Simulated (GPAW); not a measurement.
Consider SnP (I4mm).

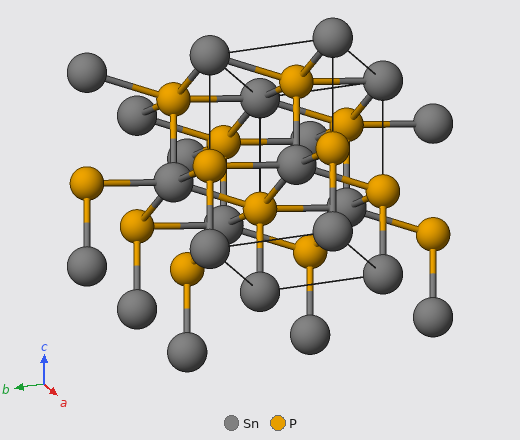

The structure (tin grey, phosphorus orange). 2×2×1 conventional cells are drawn. Some periodic images of atoms are drawn too.

```xyz
2
Lattice="-1.9155 1.9155 2.9815 1.9155 -1.9155 2.9815 1.9155 1.9155 -2.9815" Properties=species:S:1:pos:R:3 pbc="T T T"
Sn    0.0000    0.0000    0.0000
P     0.0000    0.0000    2.5522
```

Absorber: atom 2, with 1 Sn at 2.55 Å and 4 Sn at 2.74 Å (distorted square pyramidal, site symmetry 4mm). Method: GPAW, LDA, excited-electron core hole (neutral cell), 8-atom cell with 5.4 Å between holes, 6×6×6 k points, dipole transitions, Gaussian full width 0.9 eV up to 4 eV, rising linearly to 3.5 eV at 25 eV.

Question: Predict the near-edge structure at the P K edge.

Main maxima up to 24 eV above the zero (height): 3.8 eV (2.43), 12.4 eV (0.87) and 15.4 eV (0.89). A K edge sees empty p states on the absorber. The total-energy difference is 2146.45 eV. One term is added: -15.84 eV, since the hole is spin-paired here and a spin-polarised one costs that much less in the free atom (computed apart). The photon energy is then 2130.61 eV. The functional leaves an error in such absolute values: in the free atom LDA prices this hole 8.5 eV below PBE (computed apart), and PBE is itself good to a few eV.

The P K spectrum (energy from the lowest empty level; intensity scaled to a mean of 1 over the first 20 eV; polarised curves are means over the symmetry-equivalent atoms):

```
E (eV)  isotropic  ε ⊥ c  ε ∥ c
  -2.0       0.00   0.00   0.00
  -0.5       0.11   0.14   0.06
   1.0       0.66   0.64   0.68
   2.5       2.03   1.67   2.77
   4.0       2.37   2.70   1.73
   5.5       1.45   1.56   1.25
   7.0       0.93   1.01   0.75
   8.5       0.45   0.47   0.40
  10.0       0.49   0.37   0.72
  11.5       0.80   0.60   1.19
  13.0       0.85   0.84   0.86
  14.5       0.83   0.82   0.86
  16.0       0.86   0.87   0.85
  17.5       0.78   0.77   0.79
  19.0       0.79   0.79   0.78
  20.5       0.84   0.89   0.74
  22.0       0.91   1.00   0.74
  23.5       1.03   1.13   0.84
  25.0       1.11   1.17   0.99
  26.5       1.00   1.00   0.99
  28.0       0.86   0.82   0.93
  29.5       0.87   0.82   0.98
```

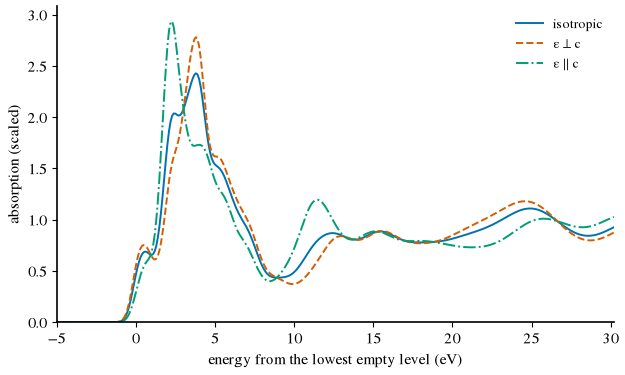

The P K edge.

The primitive cell holds an odd number of electrons, so a spin-paired run has to come out metallic; that is right for a metal, but some such compounds are magnetic or distorted insulators. The holes are only 5.4 Å apart, so the shape is probably not converged with cell size; no larger cell was run here. Lifetime broadening is put in by hand, and intensities beyond about 20 eV depend on it and on the partial waves. The structure is a published determination, not relaxed.

Run times and hardware (GPAW, LDA, SnP, cutoff 430 eV), all on 4 MPI ranks of Intel Xeon Platinum 8488C (Sapphire Rapids), shared host:

| run | atoms | k-mesh | spectrum's k-mesh | empty bands | core hole | wall time |
| --- | --- | --- | --- | --- | --- | --- |
| SCF | 2 | 9×9×9 | – | – | – | 6.1 s |
| core-level spectrum | 8 | 5×5×5 | 6×6×6 | 107 | XCH | 92 s |

[Banner, clock and machine lines of the logs are left out without a mark of their own.]

[Logs are printed without paths, hosts, clocks, repeated set-up lines and the standing remarks that a program may print on its own settings, such as how far it seeks lower states.]

[Hosts, paths, dates, database ids (printed as entryN), source tags and the programs' standing remarks are cut or masked in the printed files.]

[Lists of maxima count a maximum above −3 eV only where it reaches 4 % of the highest in the window and stands out from its surroundings by 2 % of it (1.5 % where it reaches 55 %); shoulders and weaker maxima are passed over, and of the rest the first, up to two pre-edge ones and the few strongest are named.]
